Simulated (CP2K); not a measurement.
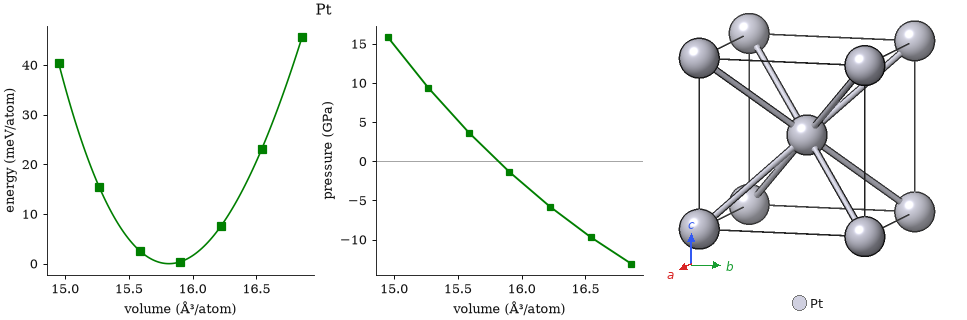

**Figure.** Energy and pressure against volume for Pt, space group Im-3m (No. 229). The conventional cell is drawn beside the plot.

A third-order Birch–Murnaghan fit gives V0 = 15.81 Å³/atom, B0 = 243 GPa and B′ = 5.4. The energy is 40.36 meV/atom at volume 14.95 Å³/atom and 45.63 meV/atom at 16.86 Å³/atom; the lowest computed point is at volume 15.90 Å³/atom (0.38 meV/atom), in a single well. The pressure falls from 15.87 GPa at volume 14.95 Å³/atom to −13.07 GPa at 16.86 Å³/atom, and changes sign near 15.82 Å³/atom.

Computed with CP2K 2026.2: DFT in Gaussian orbitals with a plane-wave density, no spin polarisation; energies at scaled volumes of the given cell, shape and fractions fixed, counted from the fit's minimum, third-order Birch-Murnaghan fit. Level: PBE.

- k mesh: 12×12×12
- occupations: Fermi–Dirac
- smearing width: 0.05 eV
- potentials: GTH PBE with UZH TZVP basis
- density cutoff: 6123 eV
- program settings: ngrids 4, basis sets Pt TZVP-MOLOPT-PBE-GTH-q18, cutoff ry 450 Ry, rel cutoff ry 60 Ry

Structure:
```cif
data_structure
_symmetry_space_group_name_H-M 'P 1'
_symmetry_Int_Tables_number 1
_cell_length_a 2.7439
_cell_length_b 2.7439
_cell_length_c 2.7439
_cell_angle_alpha 109.471
_cell_angle_beta 109.471
_cell_angle_gamma 109.471
_cell_volume 15.90
loop_
_atom_site_label
_atom_site_type_symbol
_atom_site_fract_x
_atom_site_fract_y
_atom_site_fract_z
_atom_site_occupancy
Pt1 Pt 0.00000 0.00000 0.00000 1
```

Keep in mind: spin-orbit coupling left out, heavy elements.

Timing: the PBE equation of state behind this needed 7.2 min of wall time on one thread of Arm Neoverse V1. The host was shared, so the time is rough.
